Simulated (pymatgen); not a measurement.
# Which form of KSbF₆?

KSbF₆ is shown here in two structures: tetragonal P4₂/mcm with a = 5.188 Å and c = 9.706 Å, and cubic Ia3̄ with a = 10.095 Å; both cells were computed by DFT. Both X-ray powder patterns were calculated from the crystal structure from 5° to 55° for Cu Kα₁ radiation (1.5406 Å) (kinematic theory, neutral, spherical atoms, the atoms at rest). Lines under 2 % of the strongest are left out.

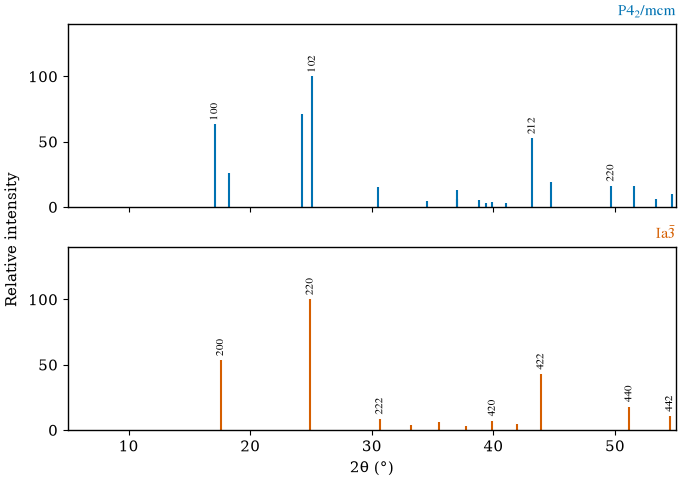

A line at 24.24° (71 %) points to P4₂/mcm: Ia3̄ has none within 0.6° of it. A line at 43.90° (43 %) points to Ia3̄: P4₂/mcm has none within 0.6° of it. The P4₂/mcm form takes 16.3 Å³ an atom, the Ia3̄ form 16.1 Å³. The simulation doesn't tell which of the two is stable.

Wall times of the underlying runs (pymatgen, X-ray powder pattern, KSbF6): 2 runs, 2.1 to 2.2 s each, on 1 thread of Arm Neoverse N1, shared host.
